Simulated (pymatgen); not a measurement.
# Powder pattern of Fe₃P

Fe₃P is tetragonal, space group I4̄ (No. 82). This is a computed pattern, not a measured one: kinematic X-ray intensities for Cu Kα radiation (1.5418 Å) from 0° to 40°, with the atoms at rest and neutral spherical atoms. Lines under 0.5 % of the strongest are left out.

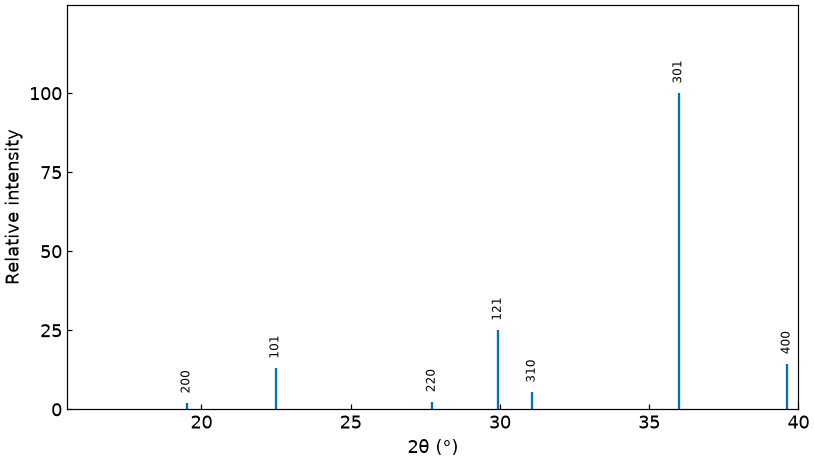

**(400) stands at 39.62° and (301) at 35.99°. What are a and c of this tetragonal cell?** (400) gives a = d√(h² + k²) = 2.275 × 4.000 = 9.10 Å. With it (301), at d = 2.495 Å, leaves l²/c² = 1/d² − (h² + k²)/a² = 0.0519 Å⁻², so c = 4.39 Å.

**Where would the line at 29.94° stand with Co Kα radiation (1.79026 Å)?** The spacing stays at 2.984 Å, so sin θ = 1.79026 / (2 × 2.984) = 0.3000 and 2θ = 34.9°.

**Which spacing of lattice planes gives the strongest line?** d = λ / (2 sin θ) = 1.5418 / (2 × sin 17.995°) = 2.495 Å; the planes are (301).

Run time: 1.7 s on 1 thread of Arm Neoverse V1, shared host (pymatgen, X-ray powder pattern, Fe3P).
